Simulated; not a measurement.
# V_O (site 2) (+2) in a 88-atom cell of Sc2Si2O7 (C2/m), part 2 of 2

Wanted: the geometry of V_O (site 2) at charge +2 in Sc2Si2O7 (C2/m), and the states that it brings. We take a cell of 88 host atoms with 1 O taken out.

Plane-wave PAW DFT, PBEsol; relaxation and single points of a defect supercell at fixed charge in a uniform background.

So far. Step 2 (Relaxation, PBEsol): Among the atoms that came to bonding distance: Si4–O11 1.75 Å (from 2.64); Si69–O75 1.75 Å (from 2.64).

## (3) Levels and charges at this geometry

Level of this step: plane-wave PAW DFT, PBEsol; single point of a charged defect supercell on the structure relaxed with PBEsol.

This run also reports how far each state near the gap is spread.

qp2.point/input.yaml reads:

```yaml
crystal:
  checkpoint: "../qp2.relax.run"
  host: checkpoint
total_charge: 2
basis:
  ecutwfc: 420
  xc_grid: 2
hamiltonian:
  xc: pbesol
kpoints:
  mp_grid: { grid: [1, 1, 1], shift: [0.25, 0.25, 0.25] }
scf:
  occupations: { method: fixed }
  max_iter: 80
output:
  forces: true
  eigenvalues: true
  charged_corrections:
    epsilon: [[3.73, 0.0, 0.05], [0.0, 3.63, 0.0], [0.05, 0.0, 3.43]]
    static_epsilon: [[12.14, 0.0, -0.56], [0.0, 10.01, 0.0], [-0.56, 0.0, 9.26]]
    defect_position: [0.5, 0.5, 0.25]
  eigenstates: { localisation: true }
  populations: true
  band_densities: [{ bands: [v1, v1] }, { bands: [c1, c1] }]
  write_density: true
  write_potential: true
  volumetric_format: npy
  elf: true
checkpoint:
  read: "../qp2.relax.run"
  write: "../qp2.point.run"
  compress: false
  write_wavefunctions: false
  write_every: 100000
```

Launch:

```
> dft run input.yaml --threads 4 --pin off --max-ram 6594MiB --backend cpu --events-out ev --progress --plain --runs-dir out
```

Numbers of over 12 decimals in the logs are rounded to 6 here.

The log of the run:

```text
[...]
crystal.checkpoint: the structure is that of <dir>, a `relax` run, at its step 9: its result, under pbesol at a charge of 2 e; 87 atoms read, 0 with a starting moment; crystal.structure_sha256 for this input is
[...]
Crystal: 87 atoms, lattice volume = 1007.894 Å³
Basis set: ecut = 420 eV, 19713 PW (Γ), exchange–correlation on 144×144×128 points (8 copies of the dense FFT grid, shifted against one another)
Bands: 371, of which v1, the nominal top of the filled ones, is band 284 counted from 1 (283 counted from 0)
Symmetry: 1 space group operations
[...]
k-points: 1
[...]
Stability of the state it starts from, as read at its close in the unpolarized treatment: not read negative (Ritz values of 1 − χ₀K, real part plus size of imaginary part, from 1.0 to 1.4, by its mixing steps under no symmetry)
[...]
SCF iter   1: F=—  HF=-74730.090650 eV  |F-HF|=—  |Δ(HF+E_count)|=         —  Δρ=1.67e-6  dr2=1.99e-8  ethr=1.11e-11  ⟨swp⟩=3.0  Hψ=893  notcnv=0
[...]
SCF iter   2: F=-74730.090650 eV  HF=-74730.090650 eV  |F-HF|=3.68e-9  |Δ(HF+E_count)|=   1.86e-9  Δρ=6.74e-7  dr2=4.24e-9  ethr=3.51e-12  ⟨swp⟩=7.0  Hψ=1873  notcnv=0
SCF 1 converged in 2 iterations: F = -74730.090650 eV  dr2 = 4.24e-9
[...]
SCF converged after 2 iterations
Free energy (F): -74730.090650 eV
[...]
Internal energy: -74730.090650 eV  (E = F + TS)
E sigma→0 (E₀):  -74730.090650 eV
Fermi energy:    6.051219 eV
[...]
--- Forces (eV/Å), atoms counted from 1 ---
  atom   1  Sc    -0.00126863     0.00028477     0.00071656
  atom   2  Sc    -0.00049372     0.00003099    -0.00077800
  [... 1 atom left out ...]
  atom   4  Si    -0.00048099     0.00031105    -0.00066731
  atom   5  O     -0.00033512    -0.00028546     0.00014940
  [... 2 atoms left out ...]
  atom   8  O     -0.00002902     0.00019230    -0.00018525
  [... 1 atom left out ...]
  atom  10  O     -0.00034169     0.00042160    -0.00006608
  [... 40 atoms left out ...]
  atom  51  O      0.00042871     0.00065457     0.00026427
  atom  52  O      0.00028712    -0.00046601    -0.00020950
  [... 16 atoms left out ...]
  atom  69  Si     0.00093725    -0.00034958    -0.00028665
  [... 2 atoms left out ...]
  atom  72  O     -0.00079545     0.00002513    -0.00083483
  atom  73  O     -0.00074407    -0.00000141    -0.00056046
  [... 2 atoms left out ...]
  atom  76  O     -0.00065966     0.00033368     0.00031459
  [... 11 atoms left out ...]
  max |Σ_I F_I| component: 1.66e-5 eV/Å
[...]
F Makov-Payne    = n/a  (the rows are of the electrons' constant alone; dft place-levels tells what screens the charge)
[...]
--- Band table (eV) ---
[...]
--- Löwdin populations: 87 sites ---
  site symbol       q [e]
     0     Sc      9.6880
     1     Sc      9.6880
  [... 1 atom left out ...]
     3     Si      2.3633
     4      O      6.7516
  [... 2 atoms left out ...]
     7      O      6.7516
  [... 1 atom left out ...]
     9      O      6.7428
  [... 40 atoms left out ...]
    50      O      6.7422
    51      O      6.7421
  [... 16 atoms left out ...]
    68     Si      2.3632
  [... 2 atoms left out ...]
    71      O      6.7516
    72      O      6.7517
  [... 2 atoms left out ...]
    75      O      6.7427
  [... 11 atoms left out ...]
  spilling = 0.007917 (of n_electrons = 568.000000)
--- Band densities, each state counted as filled ---
  window                                       electrons  max residual (eV)  cut levels
  bands: [v1, v1]                               2.000000             1.0e-9           0
  bands: [c1, c1]                               2.000000             2.6e-5           0
```

Elapsed: 23 s, on 4 threads of Arm Neoverse V2, shared host; peak memory 2 GiB; 86 s of CPU time.

States next to the filling edge at the first k-point, on the run's own zero (eigenstates.tsv). The participation number counts the atoms that a state is spread over, of 87; bands count from 0.

```
spin  band  energy (eV)  occupation  participation  largest share on  share
both   278        5.830        2.00           33.7               O27   0.04
both   279        5.895        2.00           10.9               O44   0.14
both   280        5.904        2.00           28.7               O53   0.06
both   281        5.955        2.00           10.3               O21   0.14
both   282        6.035        2.00           10.3               O55   0.14
both   283        6.051        2.00           19.2               O33   0.09
both   284       10.677        0.00           25.2              Sc12   0.07
both   285       10.774        0.00           13.4              Sc12   0.13
both   286       10.796        0.00           22.9              Sc45   0.07
both   287       10.827        0.00           19.5              Sc77   0.10
both   288       10.937        0.00           16.6              Sc12   0.11
```

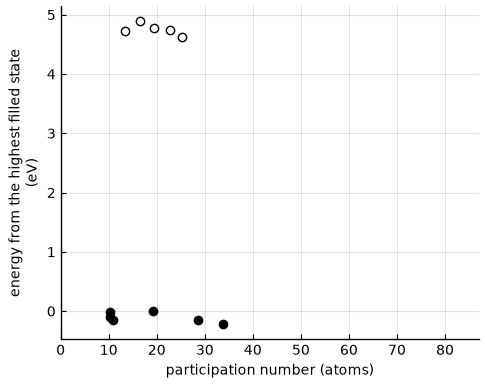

States next to the filling edge at the first k-point: energy against spread. Filled marks are occupied, open marks empty.

Under PBEsol at one point at (¼, ¼, ¼), the highest filled state is spread over 19 of 87 atoms, and the lowest empty one, 4.63 eV above it, is spread over 25 of 87 atoms.

Valence electrons by atom (Löwdin), nearest atoms first, with the excess over far atoms of the same element, which can also hold differences between inequivalent host sites (the log counts sites from 0):

```
atom  distance from the centre (Å)  electrons  excess
 Si4                          2.32      2.363   0.020
Si69                          2.32      2.363   0.020
 O76                          2.39      6.743  -0.004
 O10                          2.39      6.743  -0.004
  O5                          2.66      6.752   0.004
 O72                          2.66      6.752   0.004
  O8                          2.66      6.752   0.004
 O73                          2.67      6.752   0.004
```

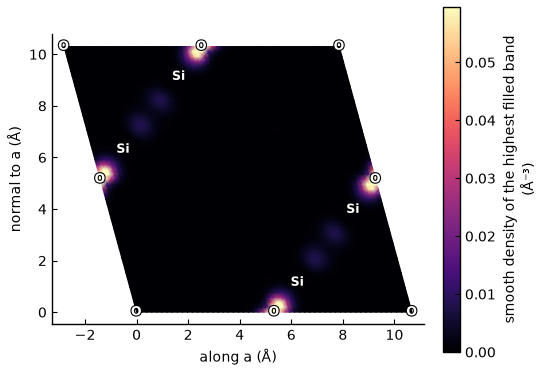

Smooth density of the highest filled band in the ab plane at fractional z = 0.250, through the centre, with atoms of O and Si within 0.45 Å of it.

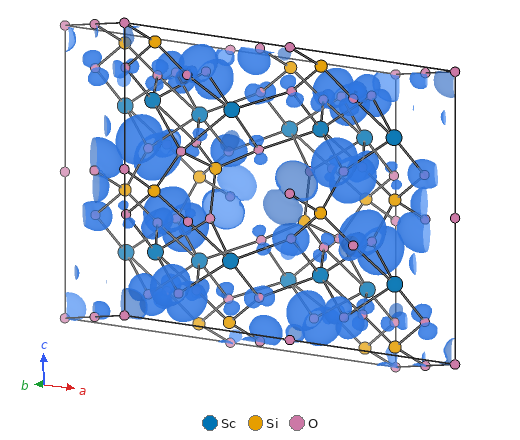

Surface of smooth density of the highest filled band = 0.0088 Å⁻³, which holds about 70 % of the integral of its size. Bonds to atoms that aren't drawn are left out.

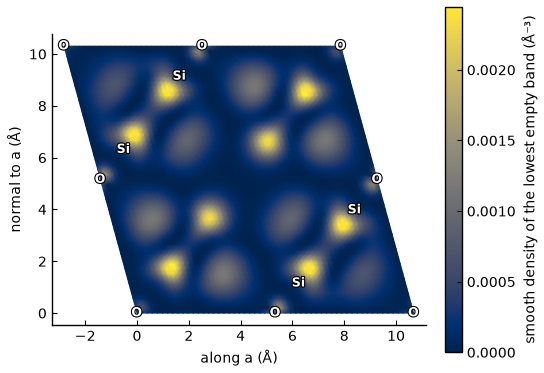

Smooth density of the lowest empty band in the ab plane at fractional z = 0.250, through the centre, with atoms of O and Si within 0.45 Å of it.

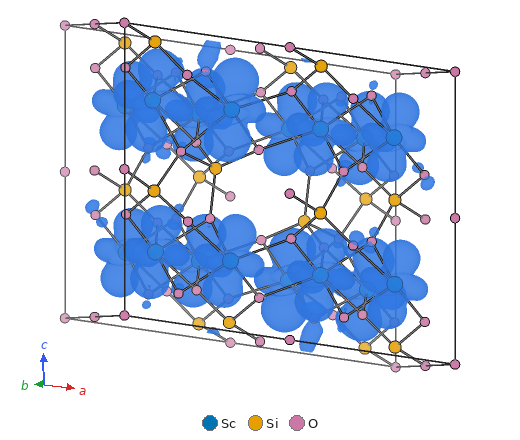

Surface of smooth density of the lowest empty band = 0.0051 Å⁻³, which holds about 70 % of the integral of its size. Bonds to atoms that aren't drawn are left out.

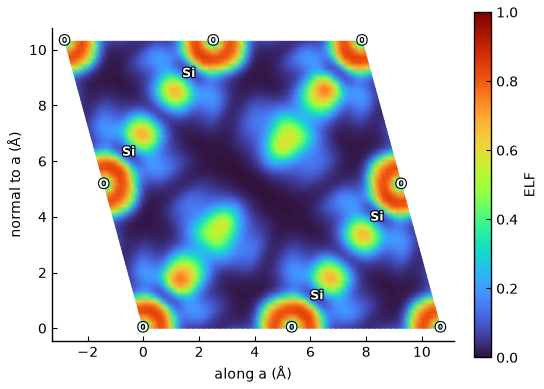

ELF in the ab plane at fractional z = 0.250, through the centre, with atoms of O and Si within 0.45 Å of it. It is the smooth field of the valence electrons, not physical close to the nuclei.

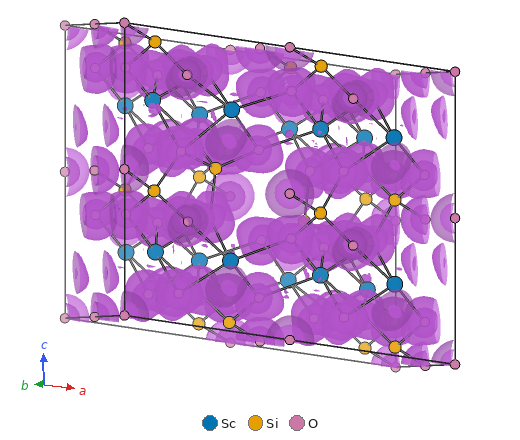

Surface of ELF = 0.79. Bonds to atoms that aren't drawn are left out.

From the caveats of place-levels on the PBEsol run of this state at one point at (¼, ¼, ¼), each cut to its opening words:

- charge +2: how wide its charge is, is not read beside other atoms or cores, and a band state would take no correction
- charge +2: the far atoms show a dipole or second moment of the defect's charge, for which the correction takes or leaves out 0.125 eV: further moments aren't read, and [...]

## (4) Summary of results

```
charge                                                                 : +2
total moment                                                           : none, the run has no spin polarisation
energy gained in the first finished relaxation of this state as set up : 11.35 eV, from the randomly displaced start
largest displacement from the ideal sites                              : 0.70 Å
atoms nearest to the centre                                            : Si 2.32, Si 2.32, O 2.39, O 2.39, O 2.66, O 2.66, O 2.66, O 2.67 Å
correction by place-levels, image charge and alignment (PBEsol)        : 0.45 eV
highest filled state at the first k-point                              : spread over 19 of 87 atoms
lowest empty state at the first k-point                                : 4.63 eV above it, spread over 25 of 87 atoms
```

What this shows: At charge +2 the cell relaxes by 11.35 eV from its start (a figure that depends in part on that start) in its first finished relaxation; after the last one (PBEsol) atoms stand up to 0.70 Å from the ideal sites; at the first k-point the highest filled state is spread over 19 of 87 atoms and the lowest empty one lies 4.63 eV above it. place-levels (PBEsol) holds charge +2 at 0 μB, and puts (+2/+1) at 4.35 eV (no change of the lowest state) above the valence top, with a gap of 4.43 eV. The energy fell by 11.352 eV from the randomly displaced start; against the sites as typed, Si4 ends farthest off, by 0.70 Å, once the mean shift is taken out. Limits: one k-point off the zone centre stands for the whole zone; PBEsol makes the gap too small and tends to spread out bound carriers.

[Logs are printed without paths, hosts, clocks, repeated set-up lines and the standing remarks that a program may print on its own settings, such as how far it seeks lower states.]

[Hosts, paths, dates, database ids (printed as entryN), source tags and the programs' standing remarks are cut or masked in the printed files.]

[A defect's name tells the site on which it was built; relaxed atoms can leave that site.]

[For some hosts the program warned that the k-mesh of the response run may be too coarse for force constants and the static dielectric constant; such warnings are not shown here.]
